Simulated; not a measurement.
# Sn on Ge (Germanium) (111), part 3 of 4

This session takes Ge (Germanium) and sets out to cut and relax a (111) slab, then find where and how strongly Sn adsorbs.

DFT PBE, scalar-relativistic, plane waves, PAW. The steps go on from the part before.

## (5) Sn at the hollow (nearest Ge) site

Input file input.yaml:

```yaml
crystal:
  lattice:
    - [7.0558444465, 0.0, 0.0]
    - [-3.5279222232, 6.1105405358, 0.0]
    - [0.0, 0.0, 28.0638531826]
  atoms:
    - { symbol: H, position: [0.6666666667, 0.3333333333, 0.3028807179] }
    - { symbol: H, position: [0.0, 0.0, 0.3028807179] }
    - { symbol: H, position: [0.3333333333, 0.6666666667, 0.3028807179] }
    - { symbol: Ge, position: [0.6666666667, 0.3333333333, 0.3591808985] }
    - { symbol: Ge, position: [0.0, 0.0, 0.3591808985] }
    - { symbol: Ge, position: [0.3333333333, 0.6666666667, 0.3591808985] }
    - { symbol: Ge, position: [0.0, 0.3333333333, 0.3888111576] }
    - { symbol: Ge, position: [0.3333333333, 0.0, 0.3888111576] }
    - { symbol: Ge, position: [0.6666666667, 0.6666666667, 0.3888111576] }
    - { symbol: Ge, position: [0.0, 0.3333333333, 0.4773772321] }
    - { symbol: Ge, position: [0.3333333333, 0.0, 0.4773772321] }
    - { symbol: Ge, position: [0.6666666667, 0.6666666667, 0.4773772321] }
    - { symbol: Ge, position: [0.3333333333, 0.3333333333, 0.506702816] }
    - { symbol: Ge, position: [0.6666666667, 0.0, 0.506702816] }
    - { symbol: Ge, position: [0.0, 0.6666666667, 0.506702816] }
    - { symbol: Ge, position: [0.3333333333, 0.3333333333, 0.596520037] }
    - { symbol: Ge, position: [0.6666666667, 0.0, 0.596520037] }
    - { symbol: Ge, position: [0.0, 0.6666666667, 0.596520037] }
    - { symbol: Ge, position: [0.6666666667, 0.3333333333, 0.623927371] }
    - { symbol: Ge, position: [0.0, 0.0, 0.623927371] }
    - { symbol: Ge, position: [0.3333333333, 0.6666666667, 0.623927371] }
    - { symbol: Sn, position: [0.6666666667, 0.6666666667, 0.6631236992] }
basis:
  ecutwfc: 420
kpoints:
  mp_grid: { grid: [6, 6, 1] }
hamiltonian:
  xc: pbe
scf:
  occupations: { method: gaussian, width: 0.1 }
output:
  forces: true
  eigenvalues: true
  write_density: true
  write_potential: true
  elf: true
  volumetric_format: npy
relax:
  adjacent_minimum: "off"
  f_tol: 0.03
  max_steps: 70
  constraints: [{ sites: [0, 1, 2, 3, 4, 5, 6, 7, 8] }]
efield:
  axis: 3
  dipole_correction: true
```

Launch:

```
$ dft run input.yaml --threads 4 --pin off --max-ram 10240MiB --backend cpu --events-out ev --progress --plain --runs-dir out
```

Output:

```text
Warning: RAYON_NUM_THREADS=4 ignored (pool sized by the plan → 4); use --threads N
Engine: dft, x86_64-unknown-linux-gnu
Pseudopotentials: kind: paw
Pseudopotential: H, paw, valence charge 1, recommended cutoff 420 eV (normal), H.paw
Pseudopotential: Ge, paw, valence charge 14, recommended cutoff 420 eV (normal), Ge.paw
Pseudopotential: Sn, paw, valence charge 14, recommended cutoff 420 eV (normal), Sn.paw
Functional definition: PBE
  parameter kappa = 0.804
  parameter beta = 0.06672455060314922
  exchange = pbe_x(kappa = kappa, mu = beta*pi^2/3)
  correlation = pbe_c(beta = beta)
Crystal: 22 atoms, lattice volume = 1209.974 Å³
Basis set: ecut = 420 eV, 23715 PW (Γ), exchange–correlation on 96×96×384 points (8 copies of the dense FFT grid, shifted against one another)
Bands: 162, of which v1, the nominal top of the filled ones, is band 135 counted from 1 (134 counted from 0)
Symmetry: 6 space group operations
Space group: P31m (ITA 157), of the structure as read, at distance tolerance 1.1e-4 Å
k-points: 7 of 36 (time reversal used)
Non-local potential: H, projectors of the file, l = 0: 2, l = 1: 1
Non-local potential: Ge, projectors of the file, l = 0: 2, l = 1: 2, l = 2: 3, l = 3: 1
Non-local potential: Sn, projectors of the file, l = 0: 2, l = 1: 2, l = 2: 2, l = 3: 2
PAW form: soft (Blöchl's): semilocal exchange-correlation on the pseudo side does not see the compensation charge
PAW one-centre angular grid: H, 110 points (default); XC on 64 Gauss nodes
PAW one-centre angular grid: Ge, 590 points (default); XC on 64 Gauss nodes
PAW one-centre angular grid: Sn, 590 points (default); XC on 64 Gauss nodes
Initial density: superposition of atomic densities (neutral atoms: chi_scale 0, normalization atom), corrected by the library's trained network
Initial wavefunctions: pseudopotential atomic-orbital guess
Functional: x = pbe(κ = 0.804, μ = 0.2195149727645171), c = pbe(β = 0.06672455060314922)
SCF iter   1: F=—  HF=-83377.573993 eV  |F-HF|=—  |Δ(HF+E_count)|=         —  Δρ=1.85e-3  dr2=3.78e-1  ethr=1.77e-3  p=0.054 e·Å  D=8.07e-3 V/Å  ΔV_dip=-0.23 eV  dr2_dipole=1.38e-1  V_vac-E_F(+/−)=4.14/4.37 eV  ⟨swp⟩=6.9  Hψ=4288  notcnv=0  defer=13
efield: sawtooth ramp at fractional position 0.9330 (placed from the atoms, in the widest stretch of the axis that holds none; the zero of the levels goes with the place), width 0.1000; the density the first Hamiltonian is built on has a dipole p = 0.054 e·Å; the dipole correction subtracts the counter field D = 8.07e-3 V/Å, which shifts the + side's vacuum level by -0.23 eV against the − side's; the planar-averaged density in the ramp window peaks in size at 2.5e-5 e/Å³
preconditioner: auto → LDOS  [insulator: Δε(μ)=0.215 eV  Ē_g=21.826 eV  σ=0.100 eV  W_gap=0.86  n_scr=216 (ndim 8)  ℏωp=17.5 eV  f_vac=0.594  D(μ)=0.87/eV (n_scr^D=2)  ε∞_Penn≈1.6  β→1.0]
SCF iter   2: F=—  HF=-83377.770331 eV  |F-HF|=—  |Δ(HF+E_count)|=   1.96e-1  Δρ=3.08e-3  dr2=2.60e0  ethr=1.41e-4  p=0.343 e·Å  D=5.13e-2 V/Å  ΔV_dip=-1.44 eV  dr2_dipole=1.24e0  V_vac-E_F(+/−)=3.71/5.15 eV  ⟨swp⟩=3.0  Hψ=1694  notcnv=0  defer=144
SCF iter   3: F=—  HF=-83377.531781 eV  |F-HF|=—  |Δ(HF+E_count)|=   2.39e-1  Δρ=5.53e-4  dr2=2.29e-2  ethr=1.41e-4  p=0.075 e·Å  D=1.12e-2 V/Å  ΔV_dip=-0.31 eV  dr2_dipole=2.77e-3  V_vac-E_F(+/−)=4.04/4.35 eV  ⟨swp⟩=2.9  Hψ=2112  notcnv=0  defer=121
SCF iter   4: F=—  HF=-83377.531243 eV  |F-HF|=—  |Δ(HF+E_count)|=   5.38e-4  Δρ=4.15e-4  dr2=1.97e-2  ethr=8.51e-6  p=0.103 e·Å  D=1.54e-2 V/Å  ΔV_dip=-0.43 eV  dr2_dipole=1.46e-4  V_vac-E_F(+/−)=4.09/4.52 eV  ⟨swp⟩=2.0  Hψ=1447  notcnv=0  defer=97
SCF iter   5: F=—  HF=-83377.527896 eV  |F-HF|=—  |Δ(HF+E_count)|=   3.35e-3  Δρ=1.01e-4  dr2=6.31e-4  ethr=7.32e-6  p=0.094 e·Å  D=1.40e-2 V/Å  ΔV_dip=-0.39 eV  dr2_dipole=1.31e-4  V_vac-E_F(+/−)=4.07/4.46 eV  ⟨swp⟩=2.0  Hψ=1196  notcnv=0  defer=94
SCF iter   6: F=—  HF=-83377.527831 eV  |F-HF|=—  |Δ(HF+E_count)|=   6.52e-5  Δρ=3.28e-5  dr2=4.11e-5  ethr=2.35e-7  p=0.095 e·Å  D=1.43e-2 V/Å  ΔV_dip=-0.40 eV  dr2_dipole=1.89e-6  V_vac-E_F(+/−)=4.06/4.46 eV  ⟨swp⟩=2.0  Hψ=1351  notcnv=0  defer=96
SCF iter   7: F=-83377.527833 eV  HF=-83377.527834 eV  |F-HF|=1.87e-6  |Δ(HF+E_count)|=   3.45e-6  Δρ=1.14e-5  dr2=4.91e-6  ethr=8.36e-9  p=0.095 e·Å  D=1.42e-2 V/Å  ΔV_dip=-0.40 eV  dr2_dipole=2.14e-9  V_vac-E_F(+/−)=4.06/4.46 eV  ⟨swp⟩=21.1  Hψ=11466  notcnv=0
SCF 1 converged in 7 iterations: F = -83377.527833 eV  dr2 = 4.91e-6
relax step   1: F+E_penalty+E_count = -83377.52783263 eV  Δ(F+E_penalty+E_count) = +0.000e0 eV  max|allowed force component| = 2.489e0 eV/Å  Δτ_max = 0.0000 Å  (7 SCF iters, dr2 threshold 2.25e-5 eV, accepted)
[... from here on, the SCF cycles and remarks between the steps are left out ...]
relax step   2: F+E_penalty+E_count = -83378.05963172 eV  Δ(F+E_penalty+E_count) = -5.318e-1 eV  max|allowed force component| = 1.097e0 eV/Å  Δτ_max = 0.1950 Å  (6 SCF iters, dr2 threshold 1.00e-4 eV, accepted)
relax step   3: F+E_penalty+E_count = -83378.27680734 eV  Δ(F+E_penalty+E_count) = -2.172e-1 eV  max|allowed force component| = 4.226e-1 eV/Å  Δτ_max = 0.1998 Å  (5 SCF iters, dr2 threshold 7.53e-5 eV, accepted)
relax step   4: F+E_penalty+E_count = -83378.34567153 eV  Δ(F+E_penalty+E_count) = -6.886e-2 eV  max|allowed force component| = 3.643e-1 eV/Å  Δτ_max = 0.2000 Å  (6 SCF iters, dr2 threshold 2.65e-5 eV, accepted)
relax step   5: F+E_penalty+E_count = -83378.39338246 eV  Δ(F+E_penalty+E_count) = -4.771e-2 eV  max|allowed force component| = 1.042e-1 eV/Å  Δτ_max = 0.2000 Å  (6 SCF iters, dr2 threshold 1.97e-5 eV, accepted)
relax step   6: F+E_penalty+E_count = -83378.38938638 eV  Δ(F+E_penalty+E_count) = +3.996e-3 eV  max|allowed force component| = 1.453e-1 eV/Å  Δτ_max = 0.1040 Å  (9 SCF iters, rejected (line search))
relax step   7: F+E_penalty+E_count = -83378.40446917 eV  Δ(F+E_penalty+E_count) = -1.109e-2 eV  max|allowed force component| = 5.521e-2 eV/Å  Δτ_max = 0.0519 Å  (9 SCF iters, accepted)
relax step   8: F+E_penalty+E_count = -83378.40480484 eV  Δ(F+E_penalty+E_count) = -3.357e-4 eV  max|allowed force component| = 1.874e-2 eV/Å  Δτ_max = 0.0079 Å  (6 SCF iters, accepted)
WARN: The output density's exchange-correlation potential varies sharply where the density is thin. Do not read a vacuum level from v_tot or v_xc, or from such a field of the output density. On a cell that repeats whose density bears no net charge and no dipole along the vacuum's axis use v_es (v_loc + v_h of the components); under efield.dipole_correction with no amplitude use v_es + v_field, which holds any external_charges[].barrier, or the levels of the report's work_function block, which leave it out; under a non-zero efield.amplitude the vacuum is tilted and has no level; on a cell that repeats and bears such a dipole with no correction it is tilted too, and efield.dipole_correction with no amplitude gives each side of its ramp a level where efield: is served; in a cell that repeats whose density bears a net charge (total_charge, or a fill off its count) it is curved and has none; of a slab under crystal.periodic whose density bears no net charge use v_es, which has a level on each side, short of where the two are joined; of another it falls or rises all the way out and has none; of a slab beside external_charges read slab_vacuum_level instead, which it has where they leave it neutral. The grid or the basis barely resolves most such structure, and the values can differ between equally converged runs; as a rule a tighter scf.convergence.dr2_threshold does not remove it. Where the density itself ripples (under the LDA too) a higher basis.ecutwfc lessens it. The files hold the spikes' plane waves up to the density's cutoff. Files: v_tot_of_output_density and the like, and their columns of v_z.tsv (output.write_potential); v_xc_of_output_density and the like, and their columns of v_comp_z.tsv (output.write_potential_components). Measured: with its Gaussian average of σ = 0.25 Å subtracted twice, the exchange-correlation potential is over 0.1 eV at 873 of the grid points where the equally averaged density (valence and model cores) is under 1e-3 e/Å³, and 0.334 eV at the most among them, at an averaged density of 9.5e-4 e/Å³. The input density's (outcome.potential() and, of a run that writes arrays, v_tot and v_xc) is over 0.1 eV, so measured, at 909 points of its own thin density, 0.334 eV at the most. See output.write_potential in the manual, Limitations
SCF converged after 6 iterations
Free energy (F): -83378.404805 eV
Harris-Foulkes:  -83378.404805 eV  (|F-HF|=2.67e-8)
Internal energy: -83378.377517 eV  (E = F + TS)
E sigma→0 (E₀):  -83378.391161 eV
Entropy (-TS):   -0.027288 eV (-1.240 meV/atom)
Fermi energy:    0.349610 eV
Dipole field:    D = 0.017149 V/Å  (p = 0.114670 e·Å, saw-weighted, corrected)
Work function:   Φ+ = 4.0067 eV   Φ− = 4.4880 eV
Levels:          The Fermi level and band energies are counted from a zero that moves with the ramp; work functions are not
--- Per-component energies (eV) ---
  E_band       = -4910.790053
  E_kinetic    = 2214.073868
  E_local      = -325166.647768  (includes V_loc(G=0)·N_el)
  E_nonlocal   = 7496.619614
  E_hartree    = 158900.935739
  E_xc         = -1759.954425
  E_vxc        = -1279.822854  (∫ρ·V_xc dr)
  E_paw        = -40486.802099  (= ΣΔE_a)
  E_vpaw       = -5974.619381  (= ΣTr[D̂ρ^β])
  E_aug_tail   = 0.002515  (compensation charges beyond the density's cutoff)
  E_efield     = 0.000983  (sawtooth field / dipole correction)
  E_vefield    = -2.351718  (∫n·V_field dr)
  E_ewald      = 115423.394055
  E_smearing   = -0.027288  (= −TS)
  E_closure    = -0.000000  (closes the sum)
  Σ components = -83378.404805   (vs F -83378.404805, Δ=0.00e0)
--- Forces (eV/Å), atoms counted from 1 ---
  atom   1  H     -0.00494580     0.00856638     0.28046841
  atom   2  H     -0.00494580    -0.00856638     0.28046841
  atom   3  H      0.00989160    -0.00000000     0.28046841
  atom   4  Ge     0.01246476    -0.02158961    -0.03858242
  atom   5  Ge     0.01246476     0.02158961    -0.03858242
  atom   6  Ge    -0.02492953     0.00000000    -0.03858242
  atom   7  Ge     0.00000000     0.00000000    -0.32729710
  atom   8  Ge     0.00000000    -0.00000000    -0.32729710
  atom   9  Ge     0.00000000     0.00000000    -0.04886715
  atom  10  Ge     0.00000000    -0.00000000    -0.01873634
  atom  11  Ge     0.00000000     0.00000000    -0.01873634
  atom  12  Ge     0.00000000    -0.00000000     0.00066336
  atom  13  Ge    -0.00143784    -0.00249040     0.00200909
  atom  14  Ge    -0.00143784     0.00249040     0.00200909
  atom  15  Ge     0.00287567    -0.00000000     0.00200909
  atom  16  Ge     0.00043731     0.00075744     0.00549534
  atom  17  Ge     0.00043731    -0.00075744     0.00549534
  atom  18  Ge    -0.00087461     0.00000000     0.00549534
  atom  19  Ge     0.00062824    -0.00108814    -0.00261607
  atom  20  Ge     0.00062824     0.00108814    -0.00261607
  atom  21  Ge    -0.00125648     0.00000000    -0.00261607
  atom  22  Sn     0.00000000     0.00000000     0.00001479
  max |Σ_I F_I| component: 6.72e-5 eV/Å
--- Band table (eV; the first three rows and the last of 7) ---
  k-point 0: bands = ["-24.2295", "-24.2295", "-24.2190", "-24.2038", "-24.2038", "-24.2024", "-24.1983", "-24.1983", "-24.1898", "-24.1898", "-24.1693", "-24.1681", "-24.1681", "-24.1514", "-24.1394", "-24.1394", "-24.1306", "-24.1306", "-24.1127", "-24.1073", "-24.0984", "-24.0984", "-24.0940", "-24.0892", "-24.0892", "-24.0888", "-24.0829", "-24.0829", "-24.0784", "-24.0784", "-24.0694", "-24.0694", "-24.0611", "-24.0599", "-24.0539", "-24.0539", "-24.0391", "-24.0372", "-24.0372", "-24.0358", "-24.0311", "-24.0270", "-24.0270", "-24.0223", "-24.0223", "-24.0162", "-24.0147", "-24.0147", "-24.0018", "-23.9956", "-23.9956", "-23.9924", "-23.9924", "-23.9880", "-23.9815", "-23.9815", "-23.9748", "-23.9659", "-23.9604", "-23.9604", "-23.9539", "-23.9539", "-23.9526", "-23.9436", "-23.9436", "-23.9297", "-23.9297", "-23.9138", "-23.9138", "-23.9035", "-23.9033", "-23.9033", "-23.8846", "-23.8846", "-23.8843", "-23.8559", "-23.8559", "-23.8542", "-23.8470", "-23.8422", "-23.8281", "-23.8281", "-23.8213", "-23.8213", "-23.8138", "-23.8138", "-23.7978", "-23.7978", "-23.7816", "-23.7714", "-21.3105", "-21.3085", "-21.3085", "-21.2582", "-21.2582", "-11.5862", "-10.9992", "-10.3101", "-9.0521", "-8.9766", "-8.9083", "-8.9083", "-8.4300", "-8.4300", "-7.7554", "-7.7554", "-7.1028", "-7.0866", "-7.0532", "-7.0532", "-7.0442", "-6.1227", "-4.4744", "-3.6949", "-3.6949", "-3.3541", "-3.3541", "-3.1746", "-3.0805", "-2.9127", "-2.9127", "-2.3128", "-2.0902", "-2.0902", "-1.9108", "-1.8820", "-0.8803", "-0.8803", "-0.5580", "-0.5580", "-0.0341", "-0.0341", "0.0905", "0.4194", "0.4194", "0.7679", "1.1210", "1.2719", "1.6858", "1.6858", "1.8151", "2.7387", "3.0147", "3.0147", "3.1783", "3.4101", "3.4101", "3.6147", "3.6147", "3.6927", "4.0616", "4.0616", "4.2550", "4.2923", "4.2923", "4.5216", "4.6816", "4.8393", "4.8393", "4.9998", "5.6547", "5.6547"]
[... 3 lines left out ...]
--- Relaxed structure (8 steps of the walk, 7 accepted, 0 SCFs on fresh bases) ---
  F+E_penalty+E_count = -83378.40480484 eV   max|allowed force component| = 1.874e-2 eV/Å
  atoms:
    - { symbol: H, position: [0.6666666666666665, 0.3333333333000001, 0.3028807179] }
    - { symbol: H, position: [3.333335459506278e-11, 3.3333354595062786e-11, 0.3028807179] }
    - { symbol: H, position: [0.3333333333000001, 0.6666666666666666, 0.3028807179] }
    - { symbol: Ge, position: [0.6666666666666665, 0.3333333333000001, 0.3591808985] }
    - { symbol: Ge, position: [3.333335459506278e-11, 3.3333354595062786e-11, 0.3591808985] }
    - { symbol: Ge, position: [0.3333333333000001, 0.6666666666666666, 0.3591808985] }
    - { symbol: Ge, position: [2.7755575615628914e-17, 0.3333333333333334, 0.3888111576] }
    - { symbol: Ge, position: [0.33333333333333337, 1.8503717076816678e-17, 0.3888111576] }
    - { symbol: Ge, position: [0.6666666666666666, 0.6666666666666666, 0.3888111576] }
    - { symbol: Ge, position: [2.7755575615628914e-17, 0.3333333333333334, 0.47668451933437755] }
    - { symbol: Ge, position: [0.33333333333333337, 1.8503717076816678e-17, 0.47668451933437755] }
    - { symbol: Ge, position: [0.6666666666666666, 0.6666666666666666, 0.4785135128384231] }
    - { symbol: Ge, position: [0.32831443035648333, 0.32831443035648333, 0.5068345141302981] }
    - { symbol: Ge, position: [0.6666666666666666, 0.005018902976850058, 0.5068345141302981] }
    - { symbol: Ge, position: [0.005018902976850037, 0.6666666666666667, 0.5068345141302981] }
    - { symbol: Ge, position: [0.3321461310898891, 0.3321461310898891, 0.5962725575167961] }
    - { symbol: Ge, position: [0.6666666666666669, 0.001187202243444236, 0.5962725575167961] }
    - { symbol: Ge, position: [0.001187202243444263, 0.6666666666666669, 0.5962725575167961] }
    - { symbol: Ge, position: [0.6666666666666665, 0.3422210735405779, 0.6292027602031385] }
    - { symbol: Ge, position: [-0.008887740207244442, -0.008887740207244442, 0.6292027602031385] }
    - { symbol: Ge, position: [0.34222107354057796, 0.6666666666666667, 0.6292027602031385] }
    - { symbol: Sn, position: [0.6666666666666666, 0.6666666666666666, 0.6921831936917126] }
```

Run time: 2.3 min. Hardware: 4 threads of AMD EPYC 9R45 (Zen 5), shared host; peak memory 4 GiB.

The steps of the relaxation:

```csv
step,E - E(step 1) (eV/cell),largest force component (eV/Å)
1,0.0000,2.4895
2,-0.5318,1.0975
3,-0.7490,0.4226
4,-0.8178,0.3643
5,-0.8655,0.1042
6,-0.8616,0.1453
7,-0.8766,0.0552
8,-0.8770,0.0187
```

Step 1 is the start. Step 6 was tried and not accepted.

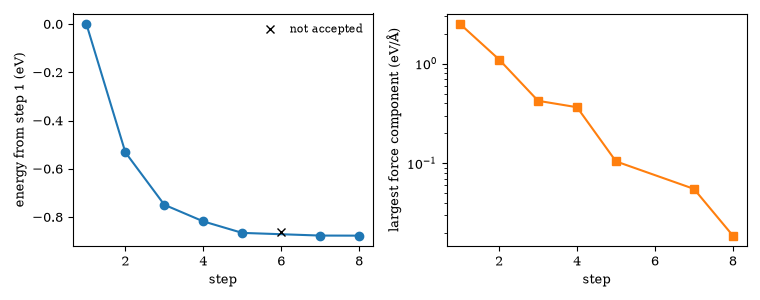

Energy and largest force along the relaxation.

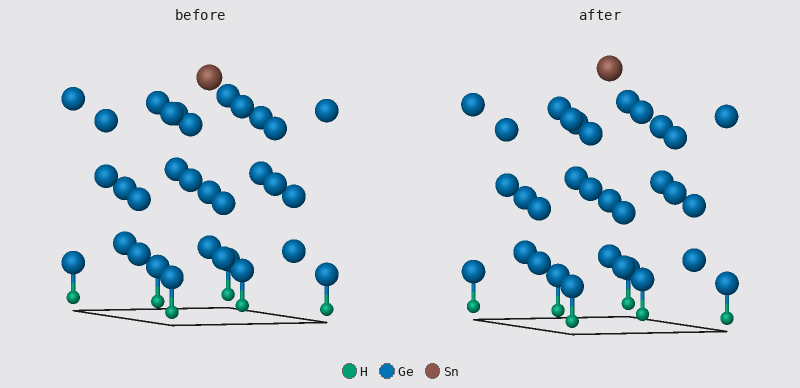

The structure before (left) and after (right) the relaxation, drawn at the same scale.

Read from this run: work function 4.01 eV (top face), 4.49 eV (bottom face); dipole along +c 0.115 e·Å per cell.

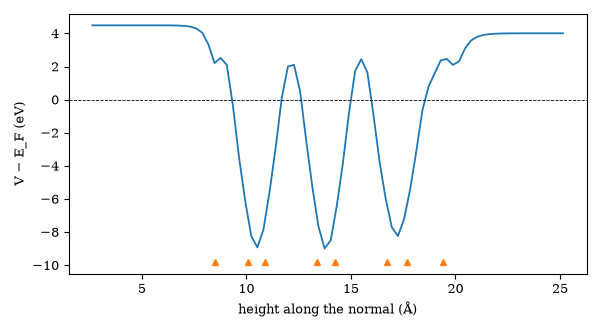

Plane-averaged electrostatic potential energy of an electron across the slab, counted from the Fermi level; triangles mark the atomic planes. The flat parts are the vacuum levels.

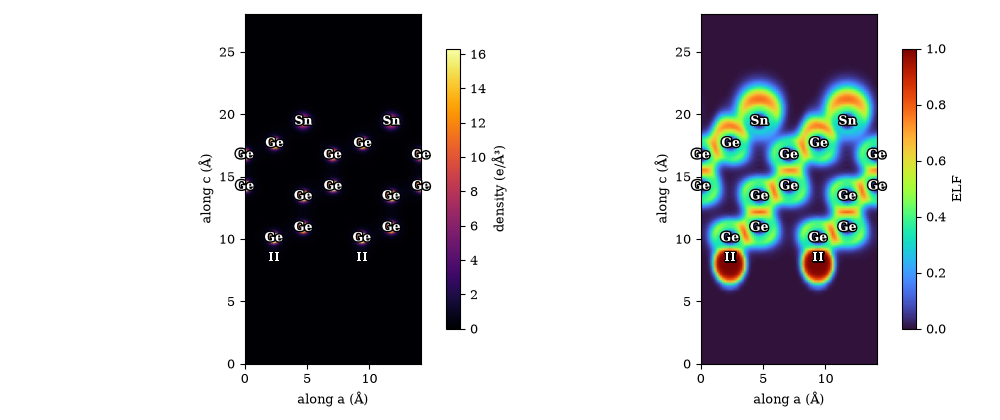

Density (left) and ELF (right) in a lattice plane of the grid's cell (edges 7.06 and 28.06 Å, at 0.667 of the third edge), which holds H and Ge and Sn. Only atoms in the plane are labelled; the density scale stops at 16.32 e/Å³. Both are smooth fields of the valence electrons: close to the nuclei they are not physical.

The highest ELF values outside the cores: 1.00 at H; 0.79 on the Ge–Ge line, 1.2 Å from Ge; 0.77 beside Sn, off the lines to its neighbours, 1.7 Å from Sn.

(Continued in part 4 of 4.)
